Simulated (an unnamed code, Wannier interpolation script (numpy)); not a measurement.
# LaZn: Hall response under strain, part 2 of 2

Aim: follow the Hall conductivities of LaZn as the cell is strained.

unnamed code; PBE, plane waves, spinors with spin–orbit coupling; Wannier interpolation.

So far, spin Hall conductivity: step 4 (Berry-phase sums) 456; step 7 (interpolation on dense meshes) 433.

## 8. Self-consistent run, the unnamed code

Level of this step: PBE plane-wave DFT on spinors with spin-orbit coupling, PAW potentials (unnamed code).

The cell is changed (volume strain -0.060, counted from the unstrained cell), and the chain is run anew.

The cell differs from the one that the last finished run ended in (a 3.787 → 3.673 Å, b 3.787 → 3.673 Å, c 3.787 → 3.673 Å).

Input file input.yaml:

```yaml
crystal:
  lattice:
    - [3.67344791, 0.0, 0.0]
    - [0.0, 3.67344791, 0.0]
    - [0.0, 0.0, 3.67344791]
  atoms:
    - { symbol: La, position: [0.5, 0.5, 0.5] }
    - { symbol: Zn, position: [0.0, 0.0, 0.0] }
kpoints:
  mp_grid: { grid: [6, 6, 6] }
  band_path:
    path:
      - [0.0, 0.0, 0.0]
      - [0.0, 0.5, 0.0]
      - [0.5, 0.5, 0.0]
      - [0.0, 0.0, 0.0]
      - [0.5, 0.5, 0.5]
      - [0.0, 0.5, 0.0]
    npoints: 15
scf:
  occupations: { method: fermi_dirac, width: 0.05 }
  n_extra_bands: 37
  max_iter: 120
hamiltonian:
  xc: pbe
magnetization:
  noncollinear: true
  spin_orbit: true
output:
  write_bands: true
  eigenvalues: true
checkpoint:
  write: ck
```

Launch:

```sh
> dft run input.yaml --threads 4 --pin off --max-ram 9216MiB --backend cpu --events-out ev --progress --plain --runs-dir out
```

Numbers of over 12 decimals in the logs are rounded to 6 here.

Log:

```text
[...]
Crystal: 2 atoms, lattice volume = 49.570 Å³
Basis set: ecut = 420 eV, 949 PW (Γ)
Bands: 60, of which v1, the nominal top of the filled ones, is band 23 counted from 1 (22 counted from 0)
Symmetry: 48 space group operations + 48 with time reversal
[...]
k-points: 20 of 216
Projection manifold: j_resolved (fully-relativistic pseudo-atomic orbitals)
[...]
k-point 0: bands = [... 19 lower, 5.4304, 11.1334, 11.1334, 11.1334, 11.1334, 13.3782, 13.3782, 13.3782, ... 33 higher]
  k-point 1: bands = [... 19 lower, 5.9022, 11.2378, 11.2378, 11.3221, 11.3221, 13.1841, 13.1841, 13.3428, ... 33 higher]
  k-point 2: bands = [... 19 lower, 7.0683, 10.4759, 10.4759, 11.4870, 11.4870, 13.0032, 13.0032, 13.0885, ... 33 higher]
  k-point 19: bands = [... 19 lower, 9.3093, 9.3175, 9.3175, 9.3175, 9.3175, 10.0421, 10.0421, 13.5670, ... 33 higher]
[key lines of the parts left out:]
SCF converged after 9 iterations
Magnetization: |M| = 0.0000 μB,  M = (+0.0000, +0.0000, +0.0000) μB
Free energy (F): -9575.103231 eV
Fermi energy:    11.546163 eV
```

Run time: 8.4 s. Hardware: 4 threads of Intel Xeon Platinum 8488C (Sapphire Rapids), shared host; peak memory 0.66 GiB.

This step gave:

| Quantity | Value |
| --- | --- |
| Fermi energy | 11.55 eV |

The run, held to time reversal, converged; its Fermi energy lies at 11.55 eV on this program's zero.

## 9. Overlaps and projections

The Wannier step is made anew for this run.

Trial orbitals: La 6s, La 6p, La 5d, La 4f, Zn 4s, Zn 4p and Zn 3d (50 spinor functions). The windows are counted from the Fermi energy of the run before: outer to 29.3 eV above it, frozen to 3.0 eV.

input.yaml, the sections that differ from step 8:

```yaml
kpoints:
  mp_grid: { grid: [6, 6, 6] }
checkpoint:
  read: ck
output:
  wannier:
    kmesh: [4, 4, 4]
    projections:
      - { species: La, l: s, shell: 6 }
      - { species: La, l: p, shell: 6 }
      - { species: La, l: d, shell: 5 }
      - { species: La, l: f, shell: 4 }
      - { species: Zn, l: s, shell: 4 }
      - { species: Zn, l: p, shell: 4 }
      - { species: Zn, l: d, shell: 3 }
    seedname: w
    disentanglement: { window: [4.22, 40.81], frozen_window: [4.22, 14.55] }
# crystal, scf, hamiltonian, magnetization: as in step 8
```

Log:

```text
[...]
Crystal: 2 atoms, lattice volume = 49.570 Å³
Basis set: ecut = 420 eV, 949 PW (Γ)
Bands: 60, of which v1, the nominal top of the filled ones, is band 23 counted from 1 (22 counted from 0)
Symmetry: 48 space group operations + 48 with time reversal
[...]
k-points: 20 of 216
Projection manifold: j_resolved (fully-relativistic pseudo-atomic orbitals)
[...]
k-point 0: bands = [... 19 lower, 5.4304, 11.1334, 11.1334, 11.1334, 11.1334, 13.3782, 13.3782, 13.3782, ... 33 higher]
  k-point 1: bands = [... 19 lower, 5.9022, 11.2378, 11.2378, 11.3221, 11.3221, 13.1842, 13.1842, 13.3428, ... 33 higher]
  k-point 2: bands = [... 19 lower, 7.0683, 10.4759, 10.4759, 11.4871, 11.4871, 13.0033, 13.0033, 13.0885, ... 33 higher]
  k-point 19: bands = [... 19 lower, 9.3093, 9.3175, 9.3175, 9.3175, 9.3175, 10.0421, 10.0421, 13.5670, ... 33 higher]
[key lines of the parts left out:]
SCF converged after 2 iterations
Magnetization: |M| = 0.0000 μB,  M = (+0.0000, +0.0000, +0.0000) μB
Free energy (F): -9575.103231 eV
Fermi energy:    11.546165 eV
```

Wall time 10 s (4 threads); peak memory 0.76 GiB.

The run warns that some states missed the solver's threshold; the test on the path below shows whether that reached the model.

The run wrote the overlaps, projections and energies for the next step.

## 10. Sums over the zone

The script again builds its own model from the overlaps and sums it.

Input file berry.in:

```
seed = w
model = projections
fermi_energy = 11.54616
temperature = 300
threads = 4
electrons = 15
meshes = 20 20 20  44 44 44  68 68 68
reduce_mesh = true
outer_window = 4.22 36.95
frozen_window = 4.22 14.55
subspace_iterations = 15
spread_steps = 150
start = atomic
broadening = 0.1
bands_file = bands.tsv
path = 0 0 0  0 0.5 0  0.5 0.5 0  0 0 0  0.5 0.5 0.5  0 0.5 0
check_window = 1.5
```

Launch:

```sh
> python berry.py berry.in
```

Log:

```text
Wannier interpolation of Berry-phase quantities

 bands 88, functions 50, k-points 64 (4 4 4), neighbours 6
 states in the outer window: 66 to 78; frozen: 30 to 36
 subspace: Omega_I = 47.6902 A^2 after 15 iterations; least singular value of the projections 4.61e-02; spread descent 150 steps; share on the trial orbitals 0.9940
 total spread 61.8829 A^2
   n      centre (A)                     spread (A^2)
   1    2.7777    1.9429    1.7590     2.0957
   2    2.7437    1.9869    1.7453     2.0217
   3    2.1134    2.0886    2.6509     1.9679
   4    2.1638    2.0462    2.6419     1.9592
   5    0.9450    2.0332    1.6492     1.9878
   6    1.0157    2.1184    1.6625     1.9258
[...]
sums are averaged over 96 operations of the point group (48 with time reversal)
 Fermi level of the model for 15 electrons at 300 K: 11.5952 eV (+49 meV from the typed one)

 bands on the path within 1.5 eV of the Fermi level: miss against the run's own, r.m.s. 15.7 meV, largest 65 meV (784 levels)
 model ready after 37 s

 anomalous Hall conductivity at the Fermi level (S/cm)
   mesh            T = 0: yz          zx          xy    |  T: yz          zx          xy       seconds   points summed
   20   20   20          0.0         0.0         0.0  |         0.0         0.0         0.0      15.7      8000
   44   44   44          0.0         0.0         0.0  |         0.0         0.0         0.0       7.0      3584
   68   68   68          0.0         0.0         0.0  |         0.0         0.0         0.0      20.1     10560
 mesh 20 20 20: spin Hall z:xy x:yz y:zx     453.2     453.2     453.2; orbital    2895.7    2895.7    2895.7; Nernst   0.000   0.000   0.000
 mesh 44 44 44: spin Hall z:xy x:yz y:zx     452.7     452.7     452.7; orbital    2908.0    2908.0    2908.0; Nernst   0.000   0.000   0.000
 mesh 68 68 68: spin Hall z:xy x:yz y:zx     455.5     455.5     455.5; orbital    2911.9    2911.9    2911.9; Nernst   0.000   0.000   0.000
 largest part removed by the averaging on the shifted mesh 20 20 20 (noise of model and mesh): ahc 20, shc 39, ohc 74

 at the Fermi level, T = 300 K: states below 14.999, density of states 1.862 /eV a cell
[...]
plasma energies xx yy zz (eV):    5.084    5.084    5.084
[...]
spin Hall conductivity ((hbar/e) S/cm); rows current, columns field
   x         0.0        0.0        0.0
             0.0        0.0      455.5
             0.0     -455.5        0.0
   y         0.0        0.0     -455.5
             0.0        0.0        0.0
           455.5        0.0        0.0
   z         0.0      455.5        0.0
          -455.5        0.0        0.0
             0.0        0.0        0.0
 orbital (atom-centred) Hall conductivity ((hbar/e) S/cm); rows current, columns field
   x         0.0        0.0        0.0
             0.0        0.0     2911.9
             0.0    -2911.9        0.0
   y         0.0        0.0    -2911.9
             0.0        0.0        0.0
          2911.9        0.0        0.0
   z         0.0     2911.9        0.0
         -2911.9        0.0        0.0
             0.0        0.0        0.0
[...]
done after 79 s
```

The job ended after 80 s (4 threads; peak memory 0.47 GiB).

Counting electrons on the dense mesh moves the Fermi energy by +49 meV from the typed one; the mesh and smearing of the self-consistent run and the miss of the model all enter. All sums of the script use the moved value.

The model follows the run's bands within 1.5 eV of the Fermi energy to 16 meV r.m.s. and 65 meV at worst, inside the 50 and 400 meV that were set as limits.

On the meshes from coarse to fine the spin Hall component z:xy at 300 K reads 453, 453 and 456 (hbar/e) S/cm. The last step changes it by under 1 %, so at the Fermi energy the sum has settled for this model.

## 11. Trends

```tsv
run	spin Hall conductivity ((hbar/e) S/cm)	miss along the path near the Fermi energy, r.m.s. (eV)	core-minutes
unstrained	456	0.0151	7.3
volume strain +0.030	433	0.0151	6.4
volume strain -0.060	456	0.0157	6.5
```

The runs together, line z:xy. The spin Hall conductivity, z:xy by shift of the Fermi energy, zero at the neutral filling; values in (hbar/e) S/cm:

```tsv
shift of the Fermi energy (eV)	unstrained	volume strain +0.030	volume strain -0.060
-1.50	2.9	-2.2	7.1
-1.25	23.7	11.5	30.3
-1.00	218	180	271
-0.75	270	271	309
-0.50	302	292	317
-0.25	442	379	483
0.00	455	433	455
0.25	84.4	76.2	92.7
0.50	-112	-117	-85.6
0.75	-66	-88.7	-77.4
1.00	-124	-176	-83.4
1.25	26.4	127	-236
1.50	404	378	263
```

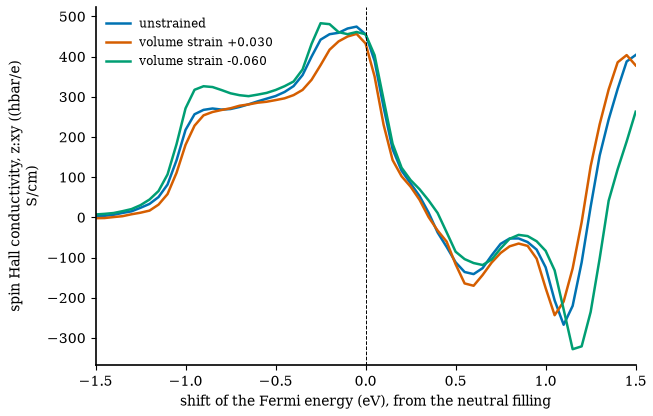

Spin Hall conductivity, z:xy, plotted against shift of the Fermi energy.

The three components z:xy, x:yz and y:zx, in (ħ/e) S/cm:

```tsv
run	z:xy	x:yz	y:zx
unstrained	456	456	456
volume strain +0.030	433	433	433
volume strain -0.060	456	456	456
```

## 12. Results

```json
{
 "spin Hall conductivity z:xy, unstrained": "456 (hbar/e) S/cm",
 "spin Hall conductivity z:xy, volume strain +0.030": "433 (hbar/e) S/cm",
 "spin Hall conductivity z:xy, volume strain -0.060": "456 (hbar/e) S/cm"
}
```

What this shows: The three components, equal by symmetry, span 433 to 456 (ħ/e) S/cm over the 3 runs whose values stand. Atoms moved with the cell and were not relaxed. The key l_leaves_out is set in some of the runs alone, so the orbital Hall values in their logs rest on different operators. Only the intrinsic part is computed; wherever there are carriers, scattering adds side-jump and skew parts of either sign.

[Logs and program files are shortened in this print: banners, set-up blocks, solver, clock and traceback lines can be left out without a mark of their own.]

[Logs are printed without paths, hosts, clocks, repeated set-up lines and the standing remarks that a program may print on its own settings, such as how far it seeks lower states.]

[Hosts, paths, dates, database ids (printed as entryN), source tags and the programs' standing remarks are cut or masked in the printed files.]

[Where a cell is said to come from a database of computed structures, the database is the Materials Project.]

[Lattice constants of own cells that a recipe calls measured were typed without a cited source.]
